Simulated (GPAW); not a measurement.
# Electron bands of PbI₂

PbI₂ in the trigonal space group P3̄m1, with a = 4.555 Å and c = 6.977 Å. The plot shows bands taken from a PBE calculation by GPAW (a plane-wave cutoff of 450 eV). Dots are the computed points. Zero is the top of the valence band.

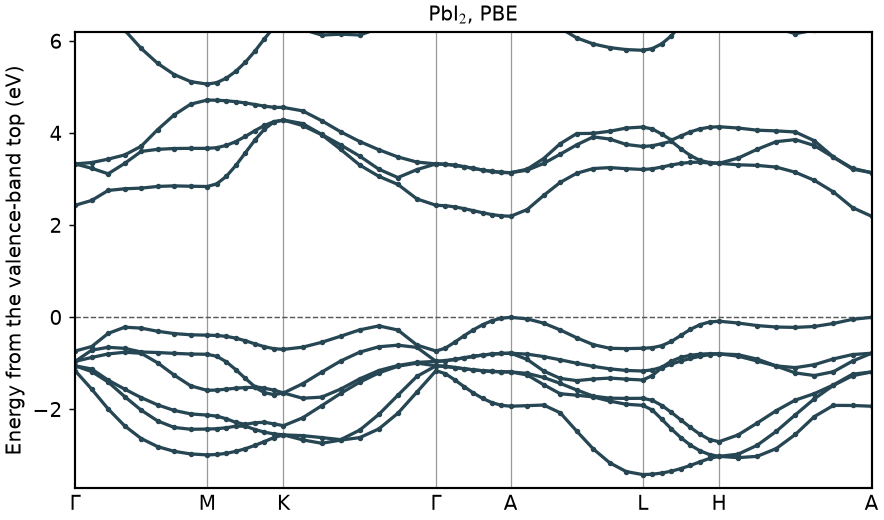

## Exercises

1. Where on the path does the valence band peak?
2. Where does the lowest empty state lie?
3. Is the gap on this path direct, and how large is it?

## Answers

1. At A.
2. At A.
3. Direct, 2.20 eV.

Gaps from PBE tend to fall short of measured ones, often by a third or more. The run leaves out spin–orbit coupling, which for Pb and I splits and shifts bands noticeably.

Measured cost of this study's runs, whether or not they are used above (GPAW, PBE, PbI2, 3 atoms, cutoff 450 eV), all on 4 MPI ranks of Arm Neoverse V2, shared host:

| run | k-mesh | wall time |
| --- | --- | --- |
| SCF | 6×6×4 | 7.1 s |
| bands | – | 19 s |

Each time is that of one step. Some steps read the files of earlier runs, which need not all be listed here.
